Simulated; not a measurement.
**Single-point calculation, with input and output: NiSb2**

- system: NiSb2 (P1, 6 atoms in the cell)
- method: DFT PBEsol, scalar-relativistic, plane waves, PAW, spin-polarised

The structure derives from an entry of the Crystallography Open Database. Figures and captions count atoms from 1; the log counts them from 0 in places.

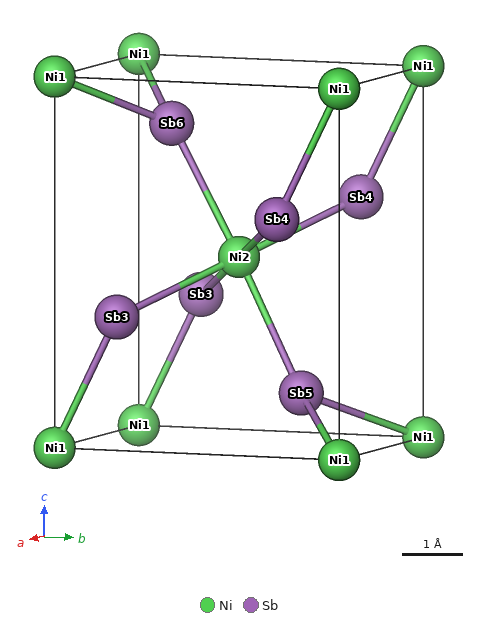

*The input geometry (ball-and-stick view of the cell of the calculation, set on other vectors, seen slightly off an axis; atoms are numbered from 1 in the order of the input).*

Near neighbours in the crystal (not all of them lie inside the picture): Ni has 6 Sb at 2.50 to 2.60 Å; Sb has 3 Ni at 2.50 to 2.60 Å and 1 Sb at 2.88 to 2.96 Å.

Input:
```yaml
crystal:
  lattice:
    - [5.1823, 0.0, 0.0]
    - [0.0, 6.3168, 0.0]
    - [0.0, 0.0, 3.8403]
  atoms:
    - { symbol: Ni, position: [0.0, 0.0, 0.0] }
    - { symbol: Ni, position: [0.5, 0.5, 0.5] }
    - { symbol: Sb, position: [0.2189, 0.3593, 0.0] }
    - { symbol: Sb, position: [0.7811, 0.6407, 0.0] }
    - { symbol: Sb, position: [0.7189, 0.1407, 0.5] }
    - { symbol: Sb, position: [0.2686334382, 0.853390192, 0.5173364608] }
magnetization:
  spin_polarized: true
basis:
  ecutwfc: 420
  fft_grid_basis: typed
kpoints:
  mp_grid: { grid: [8, 6, 10] }
hamiltonian:
  xc: pbesol
  pseudopotentials: { kind: paw }
scf:
  occupations: { method: gaussian, width: 0.05 }
output:
  forces: true
  stress: true
  eigenvalues: true
  bader: true
  write_density: true
  volumetric_format: npy
  populations: true
```

Launched with:
```bash
dft run input.yaml --threads 2 --pin off --max-ram 4096MiB --backend cpu --events-out ev --progress --plain --runs-dir out
```

What the program printed:
```
Engine: dft, aarch64-unknown-linux-gnu
Pseudopotentials: kind: paw
Pseudopotential: Ni, paw, valence charge 18, recommended cutoff 420 eV (normal), Ni.paw
Pseudopotential: Sb, paw, valence charge 15, recommended cutoff 420 eV (normal), Sb.paw
Functional definition: PBEsol
  exchange = pbesol_x
  correlation = pbesol_c
Crystal: 6 atoms, lattice volume = 125.714 Å³
Basis set: ecut = 420 eV, 2457 PW (Γ), exchange–correlation on 72×90×54 points (8 copies of the dense FFT grid, shifted against one another)
Bands: 58, of which v1, the nominal top of the filled ones, is band 48 counted from 1 (47 counted from 0)
Symmetry: 1 space group operations
Space group: P1 (ITA 1), of the structure as read, at distance tolerance 5.0e-5 Å
k-points: 244 of 480 (time reversal used)
Non-local potential: Ni, projectors of the file, l = 0: 3, l = 1: 2, l = 2: 3, l = 3: 1
Non-local potential: Sb, projectors of the file, l = 0: 2, l = 1: 2, l = 2: 2, l = 3: 2
PAW form: soft (Blöchl's): semilocal exchange-correlation on the pseudo side does not see the compensation charge
PAW frozen core: Ni, regenerated for the run's functional, and the local potential with it (the file was generated under x = pbe(κ = 0.804, μ = 0.2195149727645171), c = pbe(β = 0.06672455060314922))
PAW frozen core: Sb, regenerated for the run's functional, and the local potential with it (the file was generated under x = pbe(κ = 0.804, μ = 0.2195149727645171), c = pbe(β = 0.06672455060314922))
PAW one-centre angular grid: Ni, 590 points (default); XC on 64 Gauss nodes
PAW one-centre angular grid: Sb, 590 points (default); XC on 64 Gauss nodes
Initial density: superposition of atomic densities (chi_scale 0.1, normalization cell, long waves kept (reshape's long-wave potential 0.00 eV rms))
Initial wavefunctions: pseudopotential atomic-orbital guess
Functional: x = pbesol(κ = 0.804, μ = 0.12345679012345678), c = pbesol(β = 0.046)
SCF iter   1: F=—  HF=-37249.766809 eV  |F-HF|=—  |Δ(HF+E_count)|=         —  Δρ=8.57e-2 (↑8.57e-2 ↓8.57e-2)  dr2=3.83e1  dr2_m=0.00e0  M=0.000 μB ∫|m|=0.000 μB  β_m=0.30  ethr=3.10e-3  ⟨swp⟩=6.9  Hψ=54821  notcnv=0  defer=131
preconditioner: auto → Kerker (q_TF=auto, 2.608 Å⁻¹)  [metal: Δε(μ)=0.004 eV  Ē_g=20.103 eV  σ=0.050 eV  W_gap=0.04  n_scr=38 (ndim 8)  ℏωp=29.6 eV  f_vac=0.000  D(μ)=2.96/eV (n_scr^D=20)]
spin=Collinear: Kerker preconditioning applied to the charge; magnetization (m = ρ↑ − ρ↓) channel mixes plain (no charge-response kernel on spin).
SCF iter   2: F=—  HF=-37245.374155 eV  |F-HF|=—  |Δ(HF+E_count)|=    4.39e0  Δρ=3.22e-2 (↑3.22e-2 ↓3.22e-2)  dr2=3.20e0  dr2_m=0.00e0  M=0.000 μB ∫|m|=0.000 μB  β_m=0.28  ethr=3.10e-3  ⟨swp⟩=3.6  Hψ=32303  notcnv=0  defer=950
SCF iter   3: F=—  HF=-37244.652115 eV  |F-HF|=—  |Δ(HF+E_count)|=   7.22e-1  Δρ=1.78e-2 (↑1.78e-2 ↓1.78e-2)  dr2=3.81e0  dr2_m=0.00e0  M=0.000 μB ∫|m|=0.000 μB  β_m=0.45  ethr=3.10e-3  ⟨swp⟩=2.0  Hψ=21183  notcnv=0  defer=956
SCF iter   4: F=—  HF=-37243.872236 eV  |F-HF|=—  |Δ(HF+E_count)|=   7.80e-1  Δρ=2.71e-2 (↑2.71e-2 ↓2.71e-2)  dr2=2.09e0  dr2_m=0.00e0  M=0.000 μB ∫|m|=0.000 μB  β_m=0.72  ethr=3.10e-3  ⟨swp⟩=2.7  Hψ=19392  notcnv=0  defer=945
SCF iter   5: F=—  HF=-37243.900076 eV  |F-HF|=—  |Δ(HF+E_count)|=   2.78e-2  Δρ=2.47e-2 (↑2.47e-2 ↓2.47e-2)  dr2=2.19e0  dr2_m=0.00e0  M=0.000 μB ∫|m|=0.000 μB  β_m=0.52  ethr=2.18e-3  ⟨swp⟩=2.0  Hψ=19288  notcnv=0  defer=963
SCF iter   6: F=—  HF=-37243.925430 eV  |F-HF|=—  |Δ(HF+E_count)|=   2.54e-2  Δρ=2.22e-2 (↑2.22e-2 ↓2.22e-2)  dr2=2.47e0  dr2_m=0.00e0  M=0.000 μB ∫|m|=0.000 μB  β_m=0.41  ethr=2.18e-3  ⟨swp⟩=2.1  Hψ=25838  notcnv=0  defer=963
SCF iter   7: F=—  HF=-37243.799995 eV  |F-HF|=—  |Δ(HF+E_count)|=   1.25e-1  Δρ=1.70e-2 (↑1.70e-2 ↓1.70e-2)  dr2=1.41e0  dr2_m=0.00e0  M=0.000 μB ∫|m|=0.000 μB  β_m=0.71  ethr=2.18e-3  ⟨swp⟩=1.9  Hψ=16970  notcnv=0  defer=954
SCF iter   8: F=—  HF=-37240.161026 eV  |F-HF|=—  |Δ(HF+E_count)|=    3.64e0  Δρ=4.81e-2 (↑4.81e-2 ↓4.44e-2)  dr2=8.78e-2  dr2_m=2.43e0  M=4.353 μB ∫|m|=4.353 μB  ethr=1.46e-3  ⟨swp⟩=2.0  Hψ=14679  notcnv=0  defer=958
Mixer restart at iter 8: flushing history
SCF iter   9: F=—  HF=-37243.188900 eV  |F-HF|=—  |Δ(HF+E_count)|=         —  Δρ=3.56e-2 (↑2.87e-2 ↓3.56e-2)  dr2=1.02e-1  dr2_m=1.18e0  M=0.745 μB ∫|m|=0.782 μB  β_m=0.71  ethr=9.15e-5  ⟨swp⟩=5.0  Hψ=69461  notcnv=0  defer=1648
SCF iter  10: F=—  HF=-37243.646837 eV  |F-HF|=—  |Δ(HF+E_count)|=   4.58e-1  Δρ=2.65e-2 (↑2.65e-2 ↓1.31e-2)  dr2=9.12e-1  dr2_m=2.18e-1  M=0.395 μB ∫|m|=0.440 μB  β_m=0.85  ethr=9.15e-5  ⟨swp⟩=3.0  Hψ=58231  notcnv=0  defer=1668
SCF iter  11: F=—  HF=-37244.608282 eV  |F-HF|=—  |Δ(HF+E_count)|=   9.61e-1  Δρ=5.52e-2 (↑4.32e-2 ↓5.52e-2)  dr2=8.58e0  dr2_m=7.02e-2  M=0.153 μB ∫|m|=0.192 μB  β_m=0.59  ethr=9.15e-5  ⟨swp⟩=4.2  Hψ=70506  notcnv=0  defer=1921  recentre
SCF iter  12: F=—  HF=-37243.663803 eV  |F-HF|=—  |Δ(HF+E_count)|=   9.44e-1  Δρ=7.00e-3 (↑3.45e-3 ↓7.00e-3)  dr2=5.31e-2  dr2_m=1.91e-2  M=0.090 μB ∫|m|=0.150 μB  β_m=0.47  ethr=9.15e-5  ⟨swp⟩=4.0  Hψ=71930  notcnv=0  defer=1909
SCF iter  13: F=—  HF=-37243.663564 eV  |F-HF|=—  |Δ(HF+E_count)|=   2.39e-4  Δρ=3.91e-3 (↑3.91e-3 ↓3.83e-3)  dr2=4.83e-2  dr2_m=5.40e-3  M=0.024 μB ∫|m|=0.115 μB  β_m=0.48  ethr=5.53e-5  ⟨swp⟩=2.0  Hψ=39745  notcnv=0  defer=1920
SCF iter  14: F=—  HF=-37243.662545 eV  |F-HF|=—  |Δ(HF+E_count)|=   1.02e-3  Δρ=2.03e-3 (↑1.68e-3 ↓2.03e-3)  dr2=9.98e-3  dr2_m=1.72e-3  M=0.003 μB ∫|m|=0.076 μB  β_m=0.64  ethr=5.03e-5  ⟨swp⟩=1.6  Hψ=27374  notcnv=0  defer=1920
SCF iter  15: F=—  HF=-37243.663575 eV  |F-HF|=—  |Δ(HF+E_count)|=   1.03e-3  Δρ=1.06e-3 (↑1.06e-3 ↓9.64e-4)  dr2=4.07e-3  dr2_m=6.21e-5  M=-0.007 μB ∫|m|=0.017 μB  β_m=0.82  ethr=1.04e-5  ⟨swp⟩=2.0  Hψ=33285  notcnv=0  defer=1920
Mixer restart at iter 15: flushing history
SCF iter  16: F=—  HF=-37243.663538 eV  |F-HF|=—  |Δ(HF+E_count)|=         —  Δρ=4.45e-4 (↑4.45e-4 ↓4.45e-4)  dr2=8.99e-4  dr2_m=0.00e0  M=0.000 μB ∫|m|=0.000 μB  β_m=0.82  ethr=4.24e-6  ⟨swp⟩=4.0  Hψ=26840  notcnv=0  defer=913
SCF iter  17: F=—  HF=-37243.664515 eV  |F-HF|=—  |Δ(HF+E_count)|=   9.77e-4  Δρ=1.88e-3 (↑1.88e-3 ↓1.88e-3)  dr2=1.37e-2  dr2_m=0.00e0  M=0.000 μB ∫|m|=0.000 μB  β_m=0.49  ethr=9.37e-7  ⟨swp⟩=2.0  Hψ=29032  notcnv=0  defer=943  recentre
SCF iter  18: F=—  HF=-37243.663506 eV  |F-HF|=—  |Δ(HF+E_count)|=   1.01e-3  Δρ=2.89e-4 (↑2.89e-4 ↓2.89e-4)  dr2=3.79e-4  dr2_m=0.00e0  M=0.000 μB ∫|m|=0.000 μB  β_m=0.37  ethr=9.37e-7  ⟨swp⟩=2.0  Hψ=26071  notcnv=0  defer=943
SCF iter  19: F=—  HF=-37243.663485 eV  |F-HF|=—  |Δ(HF+E_count)|=   2.03e-5  Δρ=9.65e-5 (↑9.65e-5 ↓9.65e-5)  dr2=4.42e-5  dr2_m=0.00e0  M=0.000 μB ∫|m|=0.000 μB  β_m=0.28  ethr=3.95e-7  ⟨swp⟩=1.0  Hψ=13183  notcnv=0  defer=943
SCF iter  20: F=—  HF=-37243.663476 eV  |F-HF|=—  |Δ(HF+E_count)|=   9.27e-6  Δρ=8.12e-6 (↑8.12e-6 ↓8.12e-6)  dr2=6.76e-7  dr2_m=0.00e0  M=0.000 μB ∫|m|=0.000 μB  β_m=0.64  ethr=4.60e-8  ⟨swp⟩=1.5  Hψ=13440  notcnv=0  defer=943
SCF iter  21: F=—  HF=-37243.663476 eV  |F-HF|=—  |Δ(HF+E_count)|=   4.35e-8  Δρ=1.28e-5 (↑1.28e-5 ↓1.28e-5)  dr2=5.37e-7  dr2_m=0.00e0  M=0.000 μB ∫|m|=0.000 μB  β_m=0.82  ethr=7.05e-10  ⟨swp⟩=2.0  Hψ=17119  notcnv=0  defer=943
SCF iter  22: F=-37243.663476 eV  HF=-37243.663476 eV  |F-HF|=1.96e-8  |Δ(HF+E_count)|=   1.18e-8  Δρ=2.60e-6 (↑2.60e-6 ↓2.60e-6)  dr2=3.31e-8  dr2_m=0.00e0  M=0.000 μB ∫|m|=0.000 μB  ethr=1.04e-10  ⟨swp⟩=8.9  Hψ=69039  notcnv=0
SCF 1 converged in 22 iterations: F = -37243.663476 eV  dr2 = 3.31e-8
  greatest PAW one-centre occupation: 1.001 electrons in one spin orbital (limit 2), on the Ni atom at site 0 (counted from 0), in its partial waves of l = 1
```

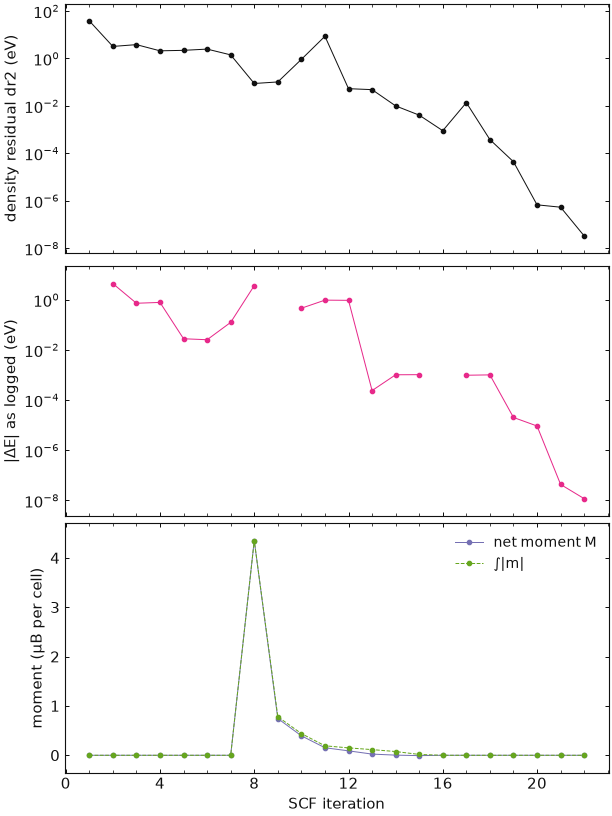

*Convergence of the self-consistent field: density residual dr2, size of the energy change and magnetic moment against the SCF iteration.*

The residual falls unevenly and jumps up by a factor of two or more 3 times on the way down. The net moment starts and ends at 0.0 μB per cell, with excursions between 0.0 and 4.4 on the way, and ∫|m| falls to zero.

```
SCF converged after 22 iterations
Magnetization: 0.0000 μB (48.0000 up, 48.0000 down)
Absolute magnetization: 0.0000 μB (∫|ρ↑−ρ↓|)
Spin contamination: 0.0000 ħ² per cell (⟨S²⟩ above its minimum at these occupations)
Per-site moments (μB) at R_I (Å): [(0.0, 1.029718771442529), (0.0, 1.0456042193466806), (0.0, 1.0466515115321648), (0.0, 1.0466515115321648), (0.0, 1.0466515115321648), (0.0, 1.029718771442529)]
Free energy (F): -37243.663476 eV
Harris-Foulkes:  -37243.663476 eV  (|F-HF|=1.96e-8)
Internal energy: -37243.660058 eV  (E = F + TS)
E sigma→0 (E₀):  -37243.661767 eV
Entropy (-TS):   -0.003418 eV (-0.570 meV/atom)
Fermi energy:    12.879127 eV
--- Per-component energies (eV) ---
  E_band       = -1262.415415
  E_kinetic    = 1403.449362
  E_local      = -14948.550621  (includes V_loc(G=0)·N_el)
  E_nonlocal   = 2735.832064
  E_hartree    = 6597.032910
  E_xc         = -721.624574
  E_vxc        = -608.972388  (∫ρ·V_xc dr)
  E_paw        = -21196.790646  (= ΣΔE_a)
  E_vpaw       = -3038.226957  (= ΣTr[D̂ρ^β])
  E_aug_tail   = 0.000976  (compensation charges beyond the density's cutoff)
  E_ewald      = -11114.731534
  E_core_change = 1.722006  (= ΣΔE_core)
  E_smearing   = -0.003418  (= −TS)
  E_closure    = 0.000000  (closes the sum)
  Σ components = -37243.663476   (vs F -37243.663476, Δ=0.00e0)
--- Forces (eV/Å), atoms counted from 1 ---
  atom   1  Ni    -0.15367516     0.04167153     0.28461483
  atom   2  Ni    -0.02323349    -0.02335615     0.03750136
  atom   3  Sb     0.04922151    -0.11455083     0.01917848
  atom   4  Sb    -0.11544048     0.03255651     0.05812884
  atom   5  Sb    -0.12684320    -0.03792427    -0.01553356
  atom   6  Sb     0.36997001     0.10160272    -0.38388938
  max |Σ_I F_I| component: 8.12e-7 eV/Å
--- Stress (GPa, compression-positive) ---
       -1.479185      -0.488534      -0.452378
       -0.488534      -1.850510       0.123870
       -0.452377       0.123869      -0.809574
  P = ⅓ Tr σ = -1.3798 GPa (-13.798 kbar)
--- Band table (eV; the first three rows and the last of 488) ---
  k-point 0 ↑: bands = ["-90.3483", "-90.3209", "-50.9542", "-50.9216", "-50.9072", "-50.8671", "-50.8437", "-50.8332", "-16.1753", "-16.1510", "-16.1096", "-16.0941", "-16.0738", "-16.0694", "-16.0650", "-16.0622", "-16.0496", "-16.0448", "-16.0412", "-16.0369", "-16.0315", "-16.0275", "-16.0240", "-16.0229", "-16.0161", "-16.0154", "-16.0037", "-15.9948", "0.1778", "3.3327", "3.5927", "4.8220", "6.9188", "8.3220", "9.2087", "9.8322", "10.0037", "10.1217", "10.3915", "10.5581", "10.6875", "10.7128", "10.7494", "10.8566", "10.8760", "11.2529", "11.7858", "12.5417", "14.4064", "15.6029", "15.7399", "16.0551", "16.3386", "16.6115", "18.0518", "18.2828", "19.1068", "19.3843"]
  k-point 1 ↑: bands = ["-90.3483", "-90.3209", "-50.9542", "-50.9216", "-50.9072", "-50.8671", "-50.8437", "-50.8332", "-16.1750", "-16.1512", "-16.1088", "-16.0939", "-16.0748", "-16.0700", "-16.0655", "-16.0600", "-16.0499", "-16.0440", "-16.0408", "-16.0361", "-16.0321", "-16.0292", "-16.0253", "-16.0205", "-16.0153", "-16.0133", "-16.0047", "-15.9947", "0.2718", "3.3589", "3.6629", "4.8544", "7.0075", "8.3119", "9.2449", "9.6526", "9.7986", "9.9964", "10.4105", "10.5104", "10.6690", "10.7202", "10.7453", "10.8293", "10.9476", "11.3961", "11.6099", "12.7382", "13.7308", "14.5722", "15.6806", "15.9402", "16.7135", "16.9857", "17.8108", "18.0588", "18.3929", "20.4060"]
  k-point 2 ↑: bands = ["-90.3483", "-90.3209", "-50.9542", "-50.9216", "-50.9073", "-50.8672", "-50.8437", "-50.8332", "-16.1743", "-16.1517", "-16.1067", "-16.0934", "-16.0778", "-16.0721", "-16.0651", "-16.0553", "-16.0506", "-16.0423", "-16.0402", "-16.0368", "-16.0350", "-16.0285", "-16.0236", "-16.0183", "-16.0138", "-16.0092", "-16.0065", "-15.9947", "0.5501", "3.3913", "3.8651", "4.9355", "7.2413", "8.1645", "9.3103", "9.3332", "9.3900", "9.7135", "10.4324", "10.5390", "10.6288", "10.7211", "10.8166", "10.9981", "11.0606", "11.1764", "11.4407", "12.7327", "13.0240", "13.6447", "14.3215", "15.7828", "16.5599", "16.8019", "17.3809", "18.5501", "19.0026", "19.7258"]
  k-point 243 ↓: bands = ["-90.3483", "-90.3208", "-50.9542", "-50.9216", "-50.9076", "-50.8675", "-50.8437", "-50.8332", "-16.1693", "-16.1467", "-16.1009", "-16.0954", "-16.0898", "-16.0831", "-16.0616", "-16.0578", "-16.0492", "-16.0468", "-16.0365", "-16.0321", "-16.0262", "-16.0223", "-16.0158", "-16.0151", "-16.0117", "-16.0069", "-16.0037", "-15.9995", "3.1190", "3.2782", "3.7981", "3.8944", "7.0147", "7.0880", "7.5088", "7.6054", "9.8877", "9.9308", "10.2862", "10.3091", "10.6350", "10.6501", "10.8676", "10.8853", "10.9157", "10.9321", "12.5027", "12.6842", "14.3582", "14.4298", "15.0209", "15.0658", "15.1578", "15.2648", "18.3642", "18.4170", "18.7593", "18.7909"]
--- Löwdin populations: 6 sites ---
  site symbol       q [e]    m [muB]
     0     Ni     17.6136     0.0000
     1     Ni     17.6137     0.0000
     2     Sb     15.0477     0.0000
     3     Sb     15.0503     0.0000
     4     Sb     15.0565     0.0000
     5     Sb     15.0518     0.0000
  spilling = 0.005900 (of n_electrons = 96.000000)
--- Bader charges: 6 sites ---
  site symbol  charge [e]  shift [e]    m [muB]
     0     Ni     -0.3769     0.0057     0.0000
     1     Ni     -0.3660     0.0058     0.0000
     2     Sb      0.1858     0.0029     0.0000
     3     Sb      0.1833     0.0029     0.0000
     4     Sb      0.1812     0.0029     0.0000
     5     Sb      0.1925     0.0028     0.0000
  estimated error of the sums over rays = 4.5e-4 e
```

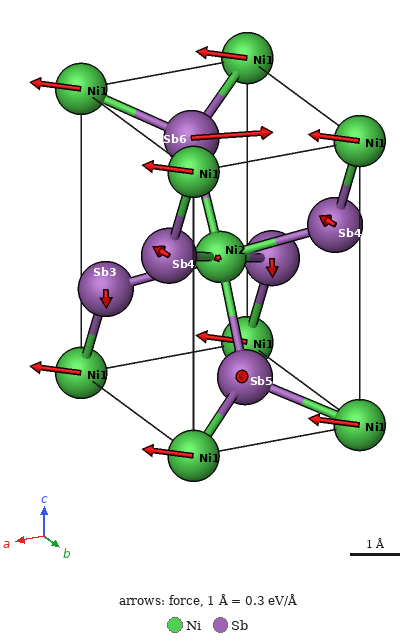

*Forces on the atoms as red arrows (ball-and-stick view of the cell of the calculation, set on other vectors, seen at an oblique angle; atoms are numbered from 1 in the order of the input).*

The largest act on Sb6 (0.54 eV/Å); Ni1 (0.33 eV/Å). The geometry is not a stationary point of this energy.

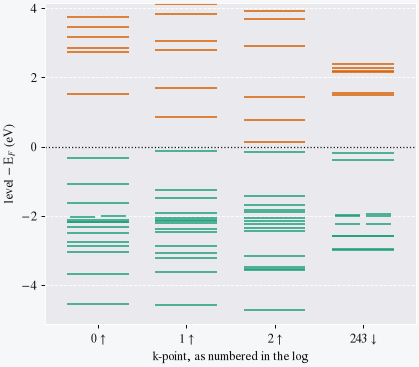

*Kohn–Sham levels near the Fermi level (dotted) at the few k-points that the log prints; levels within 0.02 eV of each other stand side by side.*

The system is metallic on the full mesh.

Key numbers:

| quantity | value |
| --- | --- |
| outcome | converged |
| space group (tolerance 0.01 Å) | P1 (1) |
| electrons treated | 96 |
| free energy | −37243.6635 eV |
| Fermi energy | 12.879 eV |
| gap on the k-point mesh | none (metallic) |
| net moment of the cell | 0.00 μB |
| integrated absolute moment | 0.00 μB |
| pressure | −1.38 GPa |
| largest force (length of the vector) | 0.543 eV/Å |
| hardware | 2 threads of Arm Neoverse N1, 98 GiB of memory available, shared host |
| wall time | 11 min (CPU time 21 min) |
| peak memory | 2.2 GiB |

Notes:

Warnings of the run: spin is on but no starting moments are given.
